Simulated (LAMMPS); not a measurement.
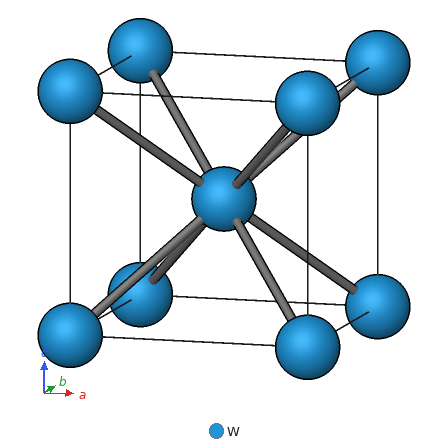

System: W, space group Im-3m (No. 229). The picture shows the conventional cell.

Starting cell:
```
CELL_PARAMETERS angstrom
-1.58234 1.58234 1.58234
1.58234 -1.58234 1.58234
1.58234 1.58234 -1.58234
ATOMIC_POSITIONS crystal
W 0.00000 0.00000 0.00000
```

Calculation (LAMMPS 22 Jul 2025 update 4): interatomic potential or force field; energies at scaled volumes of the given cell, shape and fractions fixed unless a setting frees them, counted from the fit's minimum, third-order Birch-Murnaghan fit.

| setting | value |
| --- | --- |
| method | EAM |
| potentials | W_zhou.eam.alloy |

What does the calculation give for the energy and pressure against volume? The volume takes the values 14.90, 15.21, 15.53, 15.85, 16.16, 16.48, 16.80 Å³/atom.

A third-order Birch–Murnaghan fit gives V0 = 15.85 Å³/atom, B0 = 309 GPa and B′ = 4.7. The energy is 62.29 meV/atom at volume 14.90 Å³/atom and 48.99 meV/atom at 16.80 Å³/atom; the lowest computed point is at volume 15.85 Å³/atom (−0.02 meV/atom). The pressure falls from 22.16 GPa at volume 14.90 Å³/atom to −15.61 GPa at 16.80 Å³/atom, and changes sign near 15.85 Å³/atom.

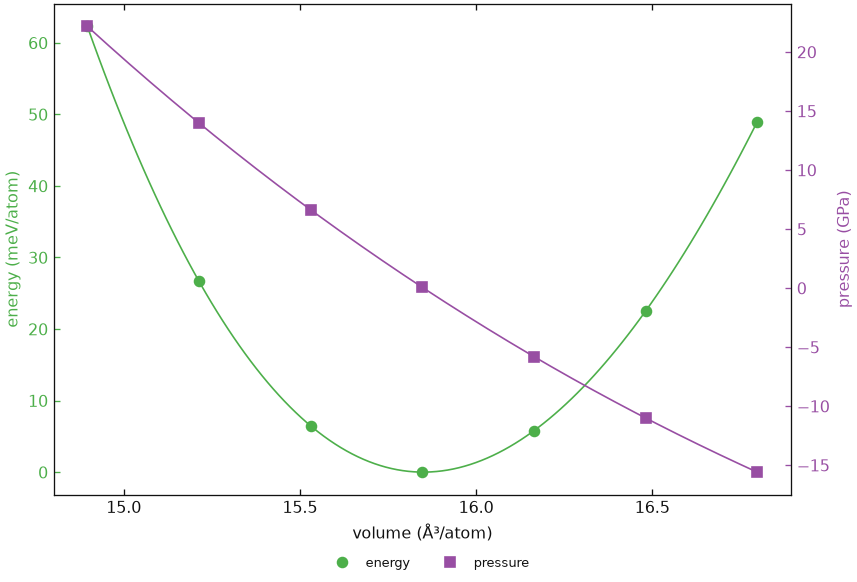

Cost: the LAMMPS run behind this needed 0.18 s on one thread of Arm Neoverse V1. Command: `lmp -in in.lammps -log none -nocite`. The host was shared, so the time is rough.
